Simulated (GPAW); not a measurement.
## NiS: what the settings do to the optical spectrum

Settings are changed, step by step, from a base run on NiS.

Program: GPAW 26.7.0. Level of theory: DFT, PBE, plane-wave PAW (GPAW data sets), scalar-relativistic, RPA, optical limit. Results are calculated unless marked as measured.

### 1. Set-up

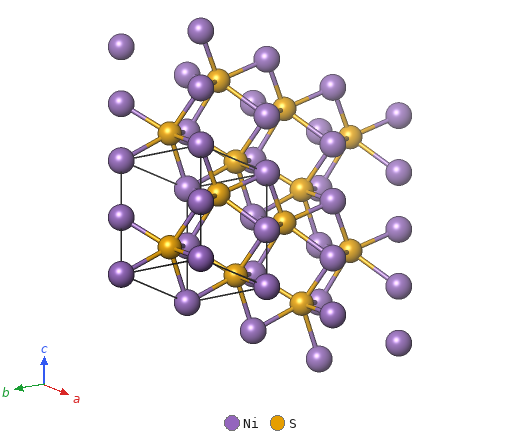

The starting structure, seen from a free direction (nickel purple, sulfur orange). 3×1×2 cells are drawn. Bonds to atoms that aren't drawn are left out. Some periodic images of atoms are drawn too.

### 2. Ground state

First the ground state: is it a metal or has it a gap?

This step: DFT, PBE, plane-wave PAW (GPAW data sets), scalar-relativistic, ground state (GPAW 26.7.0).

Contents of gs.py:

```python
from ase import Atoms
from ase.dft.bandgap import bandgap
from gpaw import GPAW, PW, FermiDirac

atoms = Atoms(['Ni', 'Ni', 'S', 'S'],
              cell=[[3.44560000, 0.00000000, 0.00000000],
                    [-1.72280000, 2.98397713, 0.00000000],
                    [0.00000000, 0.00000000, 5.40500000]],
              scaled_positions=[[0.00000000, 0.00000000, 0.50000000],
                                [0.00000000, 0.00000000, 0.00000000],
                                [0.66666667, 0.33333333, 0.77500000],
                                [0.33333333, 0.66666667, 0.27500000]],
              pbc=[True, True, True])
atoms.set_initial_magnetic_moments([1.0, 1.0, 0.0, 0.0])
atoms.calc = GPAW(mode=PW(400), xc='PBE', kpts={'size': (8, 8, 4), 'gamma': True},
                  occupations=FermiDirac(0.05), maxiter=150, txt='gs.txt')
print('energy (eV)', atoms.get_potential_energy())
print('Fermi level (eV)', atoms.calc.get_fermi_level())
print('valence electrons', atoms.calc.get_number_of_electrons())
print('gap (eV)', bandgap(atoms.calc, output=None)[0])
print('direct gap (eV)', bandgap(atoms.calc, direct=True, output=None)[0])
print('moments', atoms.get_magnetic_moments().round(3).tolist())
atoms.calc.write('gs.gpw')
```

Launch:

```
> OMP_NUM_THREADS=1 python gs.py
```

Numbers of over 12 decimals in the logs are rounded to 6 here.

Output:

```text
__  _  _
 | _ |_)|_||  |
 |__||  | ||/\| - 26.7.0

Versions:
  Python: 3.12.14
  ASE:    3.29.0
  Numpy:  2.5.5
  Scipy:  1.18.1
  Libxc:  7.0.0

Input parameters:
  mode=PW(ecut=400.0),
  kpts=MonkhorstPack(size=(8, 8, 4), gamma=True),
  maxiter=150,
  occupations=Occupations(name='fermi-dirac', width=0.05, fixmagmom=False),
  xc=XC(name='PBE')

Diagonalizing LCAO Hamiltonian
Converting LCAO to pw mode

            S

[...]
|         29 |        18.496 |     0.000 |        18.496 |     0.000 |
|        ... |               |           |               |           |
|         31 |        19.280 |     0.000 |        19.280 |     0.000 |

No gap
No difference between direct/indirect transitions

--- standard output ---
energy (eV) -23.552993
Fermi level (eV) 8.333842
valence electrons 44.0
gap (eV) 0.0
direct gap (eV) 0.0
moments [-0.004, 0.004, 0.0, -0.0]
[key lines of the parts left out:]
Converged in 16 steps
Free energy:     -23.564163
dipole moment: (-6.932628, -12.007666, -10.437145)  # |e|*Ang
```

The job ended after 56 s (1 thread of Arm Neoverse V2, shared host; peak memory 0.18 GiB).

Read-outs, printed or worked out from the files:

| Item | Value |
| --- | --- |
| energy | -23.55 eV |
| Fermi energy | 8.334 eV |
| electrons | 44 |
| site moments | -0.004, 0.004, 0, 0 μB |

There are states at the Fermi level within the smearing, so the occupations stay smeared and the carriers get a Drude term.

### 3. Bands for the response

At the fixed density, many empty bands are solved on the mesh of the response, since the spectrum sums over them.

This step: DFT, PBE, plane-wave PAW (GPAW data sets), scalar-relativistic, bands at fixed density (GPAW 26.7.0).

Contents of nscf.py:

```python
from ase.dft.bandgap import bandgap
from gpaw import GPAW, FermiDirac

calc = GPAW('gs.gpw').fixed_density(kpts={'size': (12, 12, 6), 'gamma': True}, nbands=56, convergence={'bands': 50},
                                    occupations=FermiDirac(0.05), txt='nscf.txt')
print('gap (eV)', bandgap(calc, output=None)[0])
print('direct gap (eV)', bandgap(calc, direct=True, output=None)[0])
print('top band over the Fermi level (eV)', min(calc.get_eigenvalues(kpt=k)[49] for k in range(len(calc.get_ibz_k_points()))) - calc.get_fermi_level())
calc.write('full.gpw', mode='all')
```

Launch:

```
> OMP_NUM_THREADS=1 python nscf.py
```

Output:

```text
Diagonalizing LCAO Hamiltonian
Converting LCAO to pw mode
convergence criteria:
- Maximum integral of absolute [eigenst]ate change: 4e-08 eV^2 / valence electron
maximum number of iterations: 150

SCF iterations
|iter     |      energy | eigst |  dens |  magmom |
|iter:   1||             | +3.03 |       |  -0.0002|
|iter:   2||             | +2.22 |       |  -0.0002|
|iter:   3||             | +1.34 |       |  -0.0002|
[...]
|iter:  11||             | -6.31 |       |  -0.0002|
|iter:  12||             | -7.07 |       |  -0.0002|
|iter:  13||             | -7.58c|       |  -0.0002|
SCF steps: 13
  __  _  _
 | _ |_)|_||  |
 |__||  | ||/\| - 26.7.0

Versions:
  Python: 3.12.14
  ASE:    3.29.0
  Numpy:  2.5.5
  Scipy:  1.18.1
  Libxc:  7.0.0

Input parameters:
  mode=PW(ecut=400.0),
  convergence={'bands': 50},
  gpts=array([16, 16, 25]),
  kpts=MonkhorstPack(size=(12, 12, 6), gamma=True),
  maxiter=150,
  nbands=56,
  occupations=Occupations(name='fermi-dirac', width=0.05, fixmagmom=False),
  parallel={},
  xc=XC(name='PBE')

--- standard output ---
gap (eV) 0.0
direct gap (eV) 0.0
top band over the Fermi level (eV) 25.882041
```

Wall time 3.4 min (1 thread); peak memory 0.37 GiB.

### 4. Dielectric function, RPA

Local fields let the induced charge screen the field inside the cell, which as a rule lowers ε, most along directions where the density is uneven.

This step: DFT, PBE, plane-wave PAW (GPAW data sets), scalar-relativistic, RPA, optical limit (GPAW 26.7.0).

Contents of df.py:

```python
from gpaw.response.df import DielectricFunction

df = DielectricFunction('full.gpw', frequencies={'type': 'nonlinear', 'domega0': 0.03, 'omega2': 8},
                        ecut=50,
                        eta=0.1,
                        nbands=50,
                        rate=0.2,
                        txt='df.txt')
for direction in ['x', 'z']:
    df.get_dielectric_function(xc='RPA', direction=direction, filename=f'df_{direction}.csv')
```

Launch:

```
> OMP_NUM_THREADS=1 python df.py
```

Output:

```text
Using integrator: PointIntegrator
NonLinearFrequencyDescriptor(from 0.000 to 93.938 eV, 535 points)
Nonperiodic BCs:  [False False False]
Using integrator: PointIntegrator
NonLinearFrequencyDescriptor(from 0.000 to 93.938 eV, 535 points)
Nonperiodic BCs:  [False False False]
Using integrator: PointIntegrator

Calculating chi0 body with:
    Ground state adapter containing:
    Number of spins: 2
    Number of kpoints: 864
    Number of irreducible kpoints: 100
    Number of completely occupied states: 20
    Number of partially occupied states: 24

[...]
Integral kind: spectral function wings

Calculating drude chi0 with:
    Number of frequency points:535
    Plasma frequency decay rate: 0.2 eV

    Ground state adapter containing:
    Number of spins: 2
    Number of kpoints: 864
    Number of irreducible kpoints: 100
    Number of completely occupied states: 20
    Number of partially occupied states: 24

Symmetries of q_c:
    Direct symmetries (Uq -> q): 6
    Indirect symmetries (TUq -> q): 6
In total 12 allowed symmetries.

100 groups of equivalent kpoints. 88.425926% reduction.

Integral kind: intraband
Plasma frequency:
[[4.  +0.j 0.  -0.j 0.  -0.j]
 [0.  -0.j 4.  +0.j 0.  -0.j]
 [0.  +0.j 0.  -0.j 5.39+0.j]]
```

It took 33 s on 1 thread; peak memory 0.27 GiB.

The Im ε has structure finer than the step of the table below, so its rows give means over 0.5 eV, whole bins alone (the curve runs from 0.619 to 15.0 eV). Peaks (eV: height): E ∥ x 4.52: 7.65, 5.56: 8.11, 8.58: 6.15; E ∥ z 2.55: 10.3, 4.56: 8.75, 4.93: 7.58, 8.21: 6.50.

Sum at mesh points, not converged in k. Table of Im ε by photon energy; means over each step:

| photon energy (eV) | E ∥ x | E ∥ z |
| --- | --- | --- |
| 1.0 | 44.3 | 42.6 |
| 1.5 | 20.1 | 14.1 |
| 2.0 | 12.1 | 8.86 |
| 2.5 | 9.78 | 9.77 |
| 3.0 | 4.54 | 7.20 |
| 3.5 | 2.58 | 3.14 |
| 4.0 | 3.22 | 3.27 |
| 4.5 | 6.66 | 7.31 |
| 5.0 | 6.43 | 6.44 |
| 5.5 | 7.56 | 4.23 |
| 6.0 | 5.93 | 3.82 |
| 6.5 | 3.96 | 2.94 |
| 7.0 | 3.59 | 3.41 |
| 7.5 | 4.49 | 4.49 |
| 8.0 | 5.31 | 5.86 |
| 8.5 | 5.72 | 5.37 |
| 9.0 | 5.48 | 4.66 |
| 9.5 | 5.20 | 3.96 |
| 10.0 | 3.84 | 3.33 |
| 10.5 | 2.83 | 3.22 |
| 11.0 | 3.07 | 3.00 |
| 11.5 | 3.35 | 2.86 |
| 12.0 | 2.64 | 2.47 |
| 12.5 | 2.20 | 2.30 |
| 13.0 | 1.99 | 2.00 |
| 13.5 | 1.65 | 1.73 |
| 14.0 | 1.43 | 1.56 |
| 14.5 | 1.42 | 1.38 |

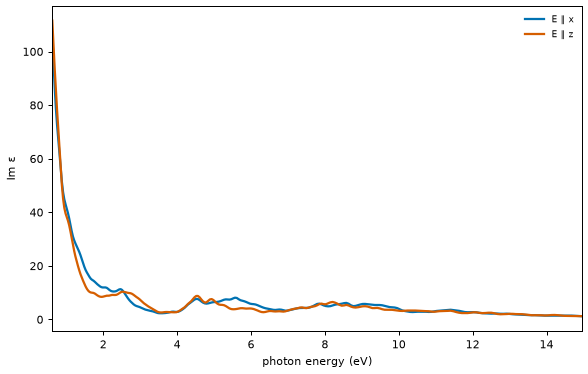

Im ε, plotted against photon energy.

### 5. Fewer bands

Transitions reach only as high as the empty bands summed, and the bands left out also lower the static response.

df.py: that of step 4 with these lines changed.

```diff
@@ -5,6 +5,6 @@
                         eta=0.1,
-                        nbands=50,
+                        nbands=31,
                         rate=0.2,
                         txt='df.txt')
-for direction in ['x', 'z']:
+for direction in ['x']:
     df.get_dielectric_function(xc='RPA', direction=direction, filename=f'df_{direction}.csv')
```

Launch:

```
> OMP_NUM_THREADS=1 python df.py
```

Output:

```text
Using integrator: PointIntegrator
NonLinearFrequencyDescriptor(from 0.000 to 75.754 eV, 514 points)
Nonperiodic BCs:  [False False False]
Using integrator: PointIntegrator
NonLinearFrequencyDescriptor(from 0.000 to 75.754 eV, 514 points)
Nonperiodic BCs:  [False False False]
Using integrator: PointIntegrator

Calculating chi0 body with:
    Ground state adapter containing:
    Number of spins: 2
    Number of kpoints: 864
    Number of irreducible kpoints: 100
    Number of completely occupied states: 20
    Number of partially occupied states: 24

[...]
Integral kind: spectral function wings

Calculating drude chi0 with:
    Number of frequency points:514
    Plasma frequency decay rate: 0.2 eV

    Ground state adapter containing:
    Number of spins: 2
    Number of kpoints: 864
    Number of irreducible kpoints: 100
    Number of completely occupied states: 20
    Number of partially occupied states: 24

Symmetries of q_c:
    Direct symmetries (Uq -> q): 6
    Indirect symmetries (TUq -> q): 6
In total 12 allowed symmetries.

100 groups of equivalent kpoints. 88.425926% reduction.

Integral kind: intraband
Plasma frequency:
[[4.  +0.j 0.  -0.j 0.  -0.j]
 [0.  -0.j 4.  +0.j 0.  -0.j]
 [0.  +0.j 0.  -0.j 5.39+0.j]]
```

The job ended after 18 s (1 thread; peak memory 0.27 GiB).

The runs together. The Im ε by photon energy; read off at these points:

| photon energy (eV) | base run | fewer bands |
| --- | --- | --- |
| 1.0 | 41.9 | 41.9 |
| 2.0 | 11.9 | 11.9 |
| 2.5 | 11.1 | 11.1 |
| 3.0 | 4.49 | 4.51 |
| 4.0 | 2.81 | 2.80 |
| 4.5 | 7.56 | 7.55 |
| 5.0 | 6.46 | 6.44 |
| 5.6 | 8.03 | 8.02 |
| 6.0 | 5.80 | 5.80 |
| 7.0 | 3.32 | 3.33 |
| 7.8 | 5.78 | 5.79 |
| 8.0 | 5.08 | 5.09 |
| 8.6 | 6.05 | 6.05 |
| 9.0 | 5.69 | 5.70 |
| 10.0 | 3.93 | 3.96 |
| 11.0 | 3.09 | 2.86 |
| 12.0 | 2.71 | - |
| 13.0 | 2.04 | - |
| 14.0 | 1.40 | - |

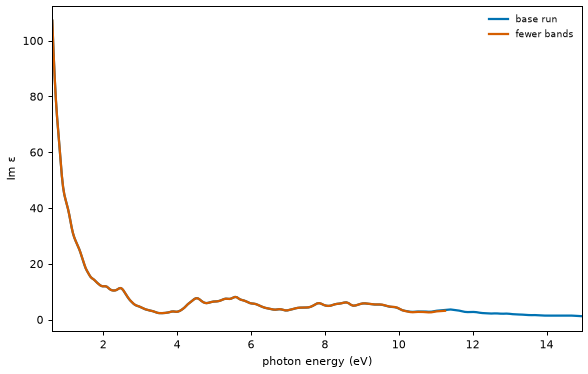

Im ε against photon energy.

### 6. Broadening, 0.3 eV

Only the lines' width or shape changes, not the transitions.

df.py: that of step 5 with these lines changed.

```diff
@@ -4,4 +4,4 @@
                         ecut=50,
-                        eta=0.1,
-                        nbands=31,
+                        eta=0.3,
+                        nbands=50,
                         rate=0.2,
```

Launch:

```
> OMP_NUM_THREADS=1 python df.py
```

Output:

```text
Using integrator: PointIntegrator
NonLinearFrequencyDescriptor(from 0.000 to 93.938 eV, 535 points)
Nonperiodic BCs:  [False False False]
Using integrator: PointIntegrator
NonLinearFrequencyDescriptor(from 0.000 to 93.938 eV, 535 points)
Nonperiodic BCs:  [False False False]
Using integrator: PointIntegrator

Calculating chi0 body with:
    Ground state adapter containing:
    Number of spins: 2
    Number of kpoints: 864
    Number of irreducible kpoints: 100
    Number of completely occupied states: 20
    Number of partially occupied states: 24

[...]
Integral kind: spectral function wings

Calculating drude chi0 with:
    Number of frequency points:535
    Plasma frequency decay rate: 0.2 eV

    Ground state adapter containing:
    Number of spins: 2
    Number of kpoints: 864
    Number of irreducible kpoints: 100
    Number of completely occupied states: 20
    Number of partially occupied states: 24

Symmetries of q_c:
    Direct symmetries (Uq -> q): 6
    Indirect symmetries (TUq -> q): 6
In total 12 allowed symmetries.

100 groups of equivalent kpoints. 88.425926% reduction.

Integral kind: intraband
Plasma frequency:
[[4.  +0.j 0.  -0.j 0.  -0.j]
 [0.  -0.j 4.  +0.j 0.  -0.j]
 [0.  +0.j 0.  -0.j 5.39+0.j]]
```

Run time: 33 s. Hardware: 1 thread; peak memory 0.27 GiB.

The Im ε has structure finer than the step of the table below, so its rows give means over 0.5 eV, whole bins alone (the curve runs from 0.619 to 15.0 eV). Peaks (eV: height): base run 4.52: 7.65, 5.56: 8.11, 8.58: 6.15; broadening, 0.3 eV 5.47: 6.81, 8.52: 5.36.

The runs together. Table of Im ε by photon energy; means over each step:

| photon energy (eV) | base run | broadening, 0.3 eV |
| --- | --- | --- |
| 1.0 | 44.3 | 47.3 |
| 1.5 | 20.1 | 22.3 |
| 2.0 | 12.1 | 13.5 |
| 2.5 | 9.78 | 9.65 |
| 3.0 | 4.54 | 5.76 |
| 3.5 | 2.58 | 3.86 |
| 4.0 | 3.22 | 4.17 |
| 4.5 | 6.66 | 5.93 |
| 5.0 | 6.43 | 6.34 |
| 5.5 | 7.56 | 6.71 |
| 6.0 | 5.93 | 5.70 |
| 6.5 | 3.96 | 4.36 |
| 7.0 | 3.59 | 3.99 |
| 7.5 | 4.49 | 4.52 |
| 8.0 | 5.31 | 5.06 |
| 8.5 | 5.72 | 5.30 |
| 9.0 | 5.48 | 5.20 |
| 9.5 | 5.20 | 4.83 |
| 10.0 | 3.84 | 3.85 |
| 10.5 | 2.83 | 3.10 |
| 11.0 | 3.07 | 3.10 |
| 11.5 | 3.35 | 3.10 |
| 12.0 | 2.64 | 2.64 |
| 12.5 | 2.20 | 2.26 |
| 13.0 | 1.99 | 2.00 |
| 13.5 | 1.65 | 1.71 |
| 14.0 | 1.43 | 1.51 |
| 14.5 | 1.42 | 1.42 |

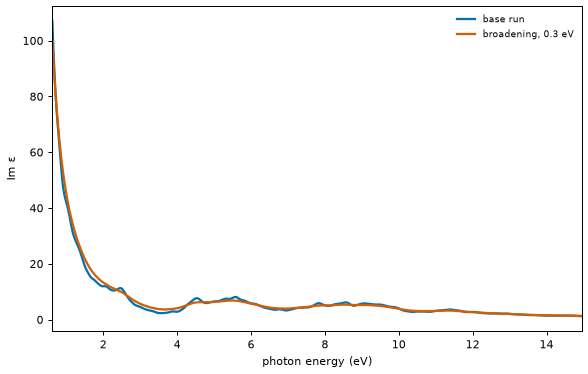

Im ε against photon energy.

### 7. Carrier damping, 0.4 eV

The carriers' scattering rate is a typed number in the Drude term.

df.py: that of step 6 with these lines changed.

```diff
@@ -4,5 +4,5 @@
                         ecut=50,
-                        eta=0.3,
+                        eta=0.1,
                         nbands=50,
-                        rate=0.2,
+                        rate=0.4,
                         txt='df.txt')
```

Launch:

```
> OMP_NUM_THREADS=1 python df.py
```

Output:

```text
Using integrator: PointIntegrator
NonLinearFrequencyDescriptor(from 0.000 to 93.938 eV, 535 points)
Nonperiodic BCs:  [False False False]
Using integrator: PointIntegrator
NonLinearFrequencyDescriptor(from 0.000 to 93.938 eV, 535 points)
Nonperiodic BCs:  [False False False]
Using integrator: PointIntegrator

Calculating chi0 body with:
    Ground state adapter containing:
    Number of spins: 2
    Number of kpoints: 864
    Number of irreducible kpoints: 100
    Number of completely occupied states: 20
    Number of partially occupied states: 24

[...]
Integral kind: spectral function wings

Calculating drude chi0 with:
    Number of frequency points:535
    Plasma frequency decay rate: 0.4 eV

    Ground state adapter containing:
    Number of spins: 2
    Number of kpoints: 864
    Number of irreducible kpoints: 100
    Number of completely occupied states: 20
    Number of partially occupied states: 24

Symmetries of q_c:
    Direct symmetries (Uq -> q): 6
    Indirect symmetries (TUq -> q): 6
In total 12 allowed symmetries.

100 groups of equivalent kpoints. 88.425926% reduction.

Integral kind: intraband
Plasma frequency:
[[4.  +0.j 0.  -0.j 0.  -0.j]
 [0.  -0.j 4.  +0.j 0.  -0.j]
 [0.  +0.j 0.  -0.j 5.39+0.j]]
```

It took 33 s on 1 thread; peak memory 0.27 GiB.

The runs together. The Im ε by photon energy; read off at these points:

| photon energy (eV) | base run | carrier damping, 0.4 eV |
| --- | --- | --- |
| 1.00 | 41.9 | - |
| 1.50 | 19.2 | 20.6 |
| 2.00 | 11.9 | 12.6 |
| 2.50 | 11.1 | 11.4 |
| 3.00 | 4.49 | 4.72 |
| 3.50 | 2.33 | 2.47 |
| 4.00 | 2.81 | 2.91 |
| 4.50 | 7.56 | 7.63 |
| 5.00 | 6.46 | 6.51 |
| 5.50 | 7.75 | 7.78 |
| 5.56 | 8.08 | 8.12 |
| 6.00 | 5.80 | 5.83 |
| 6.50 | 3.86 | 3.88 |
| 7.00 | 3.32 | 3.34 |
| 7.50 | 4.30 | 4.32 |
| 7.85 | 5.86 | 5.88 |
| 8.00 | 5.08 | 5.09 |
| 8.50 | 6.01 | 6.02 |
| 8.58 | 6.15 | 6.16 |
| 9.00 | 5.69 | 5.70 |
| 9.50 | 5.34 | 5.35 |
| 10.00 | 3.93 | 3.93 |
| 10.50 | 2.85 | 2.86 |
| 11.00 | 3.09 | 3.09 |
| 11.50 | 3.43 | 3.44 |
| 12.00 | 2.71 | 2.71 |
| 12.50 | 2.15 | 2.15 |
| 13.00 | 2.04 | 2.05 |
| 13.50 | 1.61 | 1.62 |
| 14.00 | 1.40 | 1.40 |
| 14.50 | 1.44 | 1.44 |

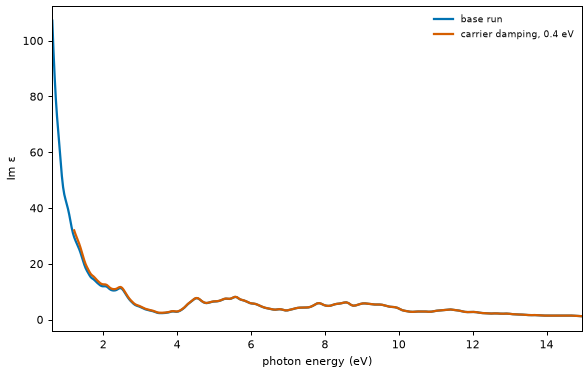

Im ε against photon energy.

### 8. What came out

The carriers' damping of 0.2 eV is typed, not computed; it shapes the response at the lowest energies. The magnetic state comes from one start and need not be the lowest. In this version of GPAW the matrix elements of the optical limit are incomplete, which can lower ε − 1 by up to a tenth where first-row anions or d states rule, and shift it by more in d metals. GPAW's carrier term has the form −ωp²/(ω + i·rate)², which damps like twice the rate and fails at low energy, so the curves leave the lowest energies out. In the base run the sum runs over mesh points 0.19 Å⁻¹ apart with no interpolation, so peaks are partly noise of the mesh, and the Drude plasma energy, a sum over the Fermi surface, isn't converged.

[Machine, clock and banner lines and Python warnings are left out of the logs.]

[Logs are printed without paths, hosts, clocks, repeated set-up lines and the standing remarks that a program may print on its own settings, such as how far it seeks lower states.]

[Hosts, paths, dates, database ids (printed as entryN), source tags and the programs' standing remarks are cut or masked in the printed files.]
